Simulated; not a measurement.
# The series with 12 electrons, Mg to Bh⁹⁵⁺, part 2 of 2

Aim: how levels and radii change as the nucleus grows at a fixed number of electrons, each ion in its NIST ground configuration.

The radial solver; scalar-relativistic Kohn-Sham, r2SCAN, spin-polarised, spherical densities, finite nucleus. In the logs a row gives level, spin channel, occupation and eigenvalue; Etot, Ekin, Encl (electron-nucleus), Eh (Hartree) and Exc are energies, all in hartree; err is the last residual, it the number of iterations. Earlier steps stand in the parts before.

### 13 Ho⁵⁵⁺, [Ne] 3s2

Settings of this run:

```text
Z 67
configuration [Ne] 3s2 3p0 4s0 3d0
relativity scalar-relativistic
functional r2scan,r2scan
spin polarised
nucleus finite rms 5.2022 fm
c 137.035999084
```

Log:

```text
1s      1   1.0000       -2200.07403741
2s      1   1.0000        -491.62455893
2p      1   3.0000        -453.90906874
3s      1   1.0000        -200.79901176
3p      1   0.0000        -189.38476749
4s      1   0.0000        -106.44515724
3d      1   0.0000        -178.83451288
1s      2   1.0000       -2200.07403741
2s      2   1.0000        -491.62455893
2p      2   3.0000        -453.90906874
3s      2   1.0000        -200.79901176
3p      2   0.0000        -189.38476749
4s      2   0.0000        -106.44515724
3d      2   0.0000        -178.83451288
Etot -9295.569639518455
Ekin 10268.168276634078
Encl -20271.036199318274
Eh 835.5454364367823
Exc -128.24715327104062
err 3.632726634864775e-06
it 10
```

The top filled level is 3s, -5464.0 eV.

### 14 Hf⁶⁰⁺, [Ne] 3s2

Settings of this run:

```text
Z 72
configuration [Ne] 3s2 3p0 4s0 3d0
relativity scalar-relativistic
functional r2scan,r2scan
spin polarised
nucleus finite rms 5.347 fm
c 137.035999084
```

Log:

```text
1s      1   1.0000       -2584.95148248
2s      1   1.0000        -585.02286791
2p      1   3.0000        -536.28004611
3s      1   1.0000        -239.42212788
3p      1   0.0000        -224.83924630
4s      1   0.0000        -127.10527311
3d      1   0.0000        -212.22473459
1s      2   1.0000       -2584.95148248
2s      2   1.0000        -585.02286791
2p      2   3.0000        -536.28004611
3s      2   1.0000        -239.42212788
3p      2   0.0000        -224.83924630
4s      2   0.0000        -127.10527311
3d      2   0.0000        -212.22473459
Etot -10895.459453282037
Ekin 12253.921019896949
Encl -23921.15878154119
Eh 911.9287342445092
Exc -140.15042588230398
err 6.40600732329387e-06
it 9
```

The top filled level is 3s, -6515.0 eV.

### 15 Ir⁶⁵⁺, [Ne] 3s2

Settings of this run:

```text
Z 77
configuration [Ne] 3s2 3p0 4s0 3d0
relativity scalar-relativistic
functional r2scan,r2scan
spin polarised
nucleus finite rms 5.4032 fm
c 137.035999084
```

Log:

```text
1s      1   1.0000       -3009.50371337
2s      1   1.0000        -689.08979459
2p      1   3.0000        -626.19059727
3s      1   1.0000        -282.24818125
3p      1   0.0000        -263.61614775
4s      1   0.0000        -149.93742465
3d      1   0.0000        -248.54488904
1s      2   1.0000       -3009.50371337
2s      2   1.0000        -689.08979459
2p      2   3.0000        -626.19059727
3s      2   1.0000        -282.24818125
3p      2   0.0000        -263.61614775
4s      2   0.0000        -149.93742465
3d      2   0.0000        -248.54488904
Etot -12652.217990549883
Ekin 14521.1860779852
Encl -28011.865516853362
Eh 991.0490526900089
Exc -152.5876043717284
err 5.500927555224051e-06
it 9
```

3s is the highest filled level (-7680.4 eV).

### 16 Pb⁷⁰⁺, [Ne] 3s2

Settings of this run:

```text
Z 82
configuration [Ne] 3s2 3p0 4s0 3d0
relativity scalar-relativistic
functional r2scan,r2scan
spin polarised
nucleus finite rms 5.5012 fm
c 137.035999084
```

Log:

```text
1s      1   1.0000       -3477.00703636
2s      1   1.0000        -804.86590801
2p      1   3.0000        -723.85680815
3s      1   1.0000        -329.60569431
3p      1   0.0000        -305.81020849
4s      1   0.0000        -175.07910482
3d      1   0.0000        -287.82175792
1s      2   1.0000       -3477.00703636
2s      2   1.0000        -804.86590801
2p      2   3.0000        -723.85680815
3s      2   1.0000        -329.60569431
3p      2   0.0000        -305.81020849
4s      2   0.0000        -175.07910482
3d      2   0.0000        -287.82175792
Etot -14576.80954560532
Ekin 17116.86866977402
Encl -32601.3439663714
Eh 1073.3174652817834
Exc -165.65171428972187
err 4.783993280592705e-06
it 9
```

3s is the highest filled level (-8969.0 eV).

### 17 Fr⁷⁵⁺, [Ne] 3s2

Settings of this run:

```text
Z 87
configuration [Ne] 3s2 3p0 4s0 3d0
relativity scalar-relativistic
functional r2scan,r2scan
spin polarised
nucleus finite rms 5.6951 fm
c 137.035999084
```

Log:

```text
1s      1   1.0000       -3991.40204011
2s      1   1.0000        -933.62411391
2p      1   3.0000        -829.51538735
3s      1   1.0000        -381.89237625
3p      1   0.0000        -351.52589817
4s      1   0.0000        -202.69514291
3d      1   0.0000        -330.08421187
1s      2   1.0000       -3991.40204011
2s      2   1.0000        -933.62411391
2p      2   3.0000        -829.51538735
3s      2   1.0000        -381.89237625
3p      2   0.0000        -351.52589817
4s      2   0.0000        -202.69514291
3d      2   0.0000        -330.08421187
Etot -16682.31983031014
Ekin 20100.832743653846
Encl -37762.91440800785
Eh 1159.2184422777163
Exc -179.45660823385697
err 8.692828237123588e-06
it 8
```

The top filled level is 3s, -10391.8 eV.

### 18 U⁸⁰⁺, [Ne] 3s2

Settings of this run:

```text
Z 92
configuration [Ne] 3s2 3p0 4s0 3d0
relativity scalar-relativistic
functional r2scan,r2scan
spin polarised
nucleus finite rms 5.8571 fm
c 137.035999084
```

Log:

```text
1s      1   1.0000       -4557.68522974
2s      1   1.0000       -1076.97258151
2p      1   3.0000        -943.42373640
3s      1   1.0000        -439.60359448
3p      1   0.0000        -400.87775783
4s      1   0.0000        -232.98839808
3d      1   0.0000        -375.36275395
1s      2   1.0000       -4557.68522974
2s      2   1.0000       -1076.97258151
2p      2   3.0000        -943.42373640
3s      2   1.0000        -439.60359448
3p      2   0.0000        -400.87775783
4s      2   0.0000        -232.98839808
3d      2   0.0000        -375.36275395
Etot -18985.04249446388
Ekin 23553.682064232387
Encl -43593.928360031
Eh 1249.354049633294
Exc -194.1502482985601
err 7.979221125459802e-06
it 8
```

3s is the highest filled level (-11962.2 eV).

### 19 Bk⁸⁵⁺, [Ne] 3s2

Settings of this run:

```text
Z 97
configuration [Ne] 3s2 3p0 4s0 3d0
relativity scalar-relativistic
functional r2scan,r2scan
spin polarised
nucleus finite rms 5.8153 fm
c 137.035999084
```

Log:

```text
1s      1   1.0000       -5182.48203567
2s      1   1.0000       -1237.01572760
2p      1   3.0000       -1065.85980223
3s      1   1.0000        -503.37679705
3p      1   0.0000        -453.99074811
4s      1   0.0000        -266.21646680
3d      1   0.0000        -423.68914885
1s      2   1.0000       -5182.48203567
2s      2   1.0000       -1237.01572760
2p      2   3.0000       -1065.85980223
3s      2   1.0000        -503.37679705
3p      2   0.0000        -453.99074811
4s      2   0.0000        -266.21646680
3d      2   0.0000        -423.68914885
Etot -21506.090583595287
Ekin 27589.960433923683
Encl -50230.6234971473
Eh 1344.507301997639
Exc -209.93482236930745
err 7.174857330074819e-06
it 8
```

Highest occupied level: 3s at -13697.6 eV.

### 20 No⁹⁰⁺, [Ne] 3s2

Settings of this run:

```text
Z 102
configuration [Ne] 3s2 3p0 4s0 3d0
relativity scalar-relativistic
functional r2scan,r2scan
spin polarised
nucleus finite rms 5.8989 fm
c 137.035999084
```

Log:

```text
1s      1   1.0000       -5872.93206854
2s      1   1.0000       -1416.22892214
2p      1   3.0000       -1197.13121753
3s      1   1.0000        -573.95580273
3p      1   0.0000        -511.00339238
4s      1   0.0000        -302.67641720
3d      1   0.0000        -475.09831004
1s      2   1.0000       -5872.93206854
2s      2   1.0000       -1416.22892214
2p      2   3.0000       -1197.13121753
3s      2   1.0000        -573.95580273
3p      2   0.0000        -511.00339238
4s      2   0.0000        -302.67641720
3d      2   0.0000        -475.09831004
Etot -24268.801588334438
Ekin 32346.35413360878
Encl -57833.65064167945
Eh 1445.5371476850846
Exc -227.0422279488517
err 6.5020810977063e-06
it 8
```

Highest occupied level: 3s at -15618.1 eV.

### 21 Bh⁹⁵⁺, [Ne] 3s2

Settings of this run:

```text
Z 107
configuration [Ne] 3s2 3p0 4s0 3d0
relativity scalar-relativistic
functional r2scan,r2scan
spin polarised
nucleus finite rms 5.9733 fm
c 137.035999084
```

Log:

```text
1s      1   1.0000       -6639.15983931
2s      1   1.0000       -1617.99864323
2p      1   3.0000       -1337.56677837
3s      1   1.0000        -652.33762420
3p      1   0.0000        -572.06529316
4s      1   0.0000        -342.76024985
3d      1   0.0000        -529.62535914
1s      2   1.0000       -6639.15983931
2s      2   1.0000       -1617.99864323
2p      2   3.0000       -1337.56677837
3s      2   1.0000        -652.33762420
3p      2   0.0000        -572.06529316
4s      2   0.0000        -342.76024985
3d      2   0.0000        -529.62535914
Etot -27305.240328521475
Ekin 38028.82166234009
Encl -66641.89312210481
Eh 1553.646231793689
Exc -245.81510055044134
err 5.9863093148344675e-06
it 8
```

The top filled level is 3s, -17751.0 eV.

### 22 All runs together

What follows sums up all 2 parts.

| ion | E (hartree) | ε(1s) (eV) | ε(2s) (eV) | ε(2p) (eV) | ε(3s) (eV) | <r>(3s) (bohr) |
| --- | --- | --- | --- | --- | --- | --- |
| Mg | -200.37071 | -1268.9 | -83.015 | -48.130 | -4.818 | 3.177 |
| Cl⁵⁺ | -454.33777 | -2854.3 | -342.24 | -279.36 | -89.666 | 1.317 |
| Ti¹⁰⁺ | -815.96217 | -5137.9 | -779.01 | -685.52 | -254.16 | 0.8676 |
| Co¹⁵⁺ | -1286.44010 | -8126.6 | -1392.8 | -1264.6 | -496.70 | 0.6497 |
| Ge²⁰⁺ | -1867.54098 | -11833.2 | -2186.9 | -2017.5 | -818.09 | 0.5193 |
| Rb²⁵⁺ | -2561.52522 | -16274.4 | -3166.0 | -2945.8 | -1219.8 | 0.4319 |
| Mo³⁰⁺ | -3371.16490 | -21471 | -4336.2 | -4051.7 | -1703.8 | 0.3691 |
| Ag³⁵⁺ | -4299.80310 | -27448 | -5704.9 | -5337.8 | -2272.5 | 0.3215 |
| Te⁴⁰⁺ | -5351.41270 | -34236 | -7281.3 | -6807.2 | -2928.9 | 0.2842 |
| La⁴⁵⁺ | -6530.7125 | -41872 | -9076.3 | -8463.2 | -3676.6 | 0.2541 |
| Sm⁵⁰⁺ | -7843.2318 | -50398 | -11103.2 | -10309.9 | -4519.9 | 0.2292 |
| Ho⁵⁵⁺ | -9295.5696 | -59867 | -13377.8 | -12351.5 | -5464.0 | 0.2081 |
| Hf⁶⁰⁺ | -10895.4595 | -70340 | -15919.3 | -14592.9 | -6515.0 | 0.1901 |
| Ir⁶⁵⁺ | -12652.2180 | -81893 | -18751.1 | -17039.5 | -7680.4 | 0.1745 |
| Pb⁷⁰⁺ | -14576.8095 | -94614 | -21902 | -19697.1 | -8969.0 | 0.1607 |
| Fr⁷⁵⁺ | -16682.3198 | -108612 | -25405 | -22572 | -10391.8 | 0.1484 |
| U⁸⁰⁺ | -18985.0425 | -124021 | -29306 | -25672 | -11962.2 | 0.1373 |
| Bk⁸⁵⁺ | -21506.0906 | -141023 | -33661 | -29004 | -13697.6 | 0.1273 |
| No⁹⁰⁺ | -24268.8016 | -159811 | -38538 | -32576 | -15618.1 | 0.1180 |
| Bh⁹⁵⁺ | -27305.2403 | -180661 | -44028 | -36397 | -17751.0 | 0.1095 |

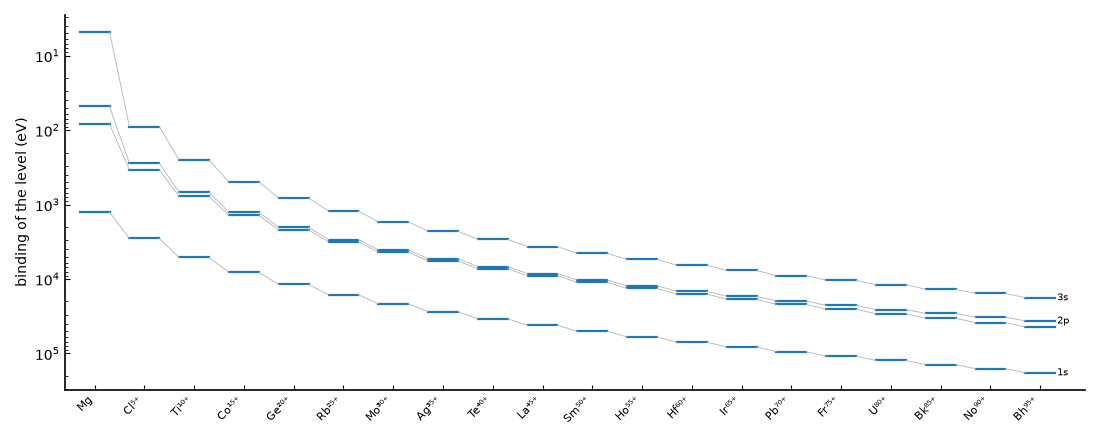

The outer levels along the series, on a logarithmic scale; empty levels red.

In words: From Mg to Bh⁹⁵⁺ the 3s level deepens by a factor 3684 and shrinks by a factor 29.0. The order of these tabulated levels, which need not hold every outer shell, does not change along the series.

Cost: 20 timed runs behind this took 0.08 to 0.11 s of wall time each (median 0.09 s), on one thread (processor not recorded).
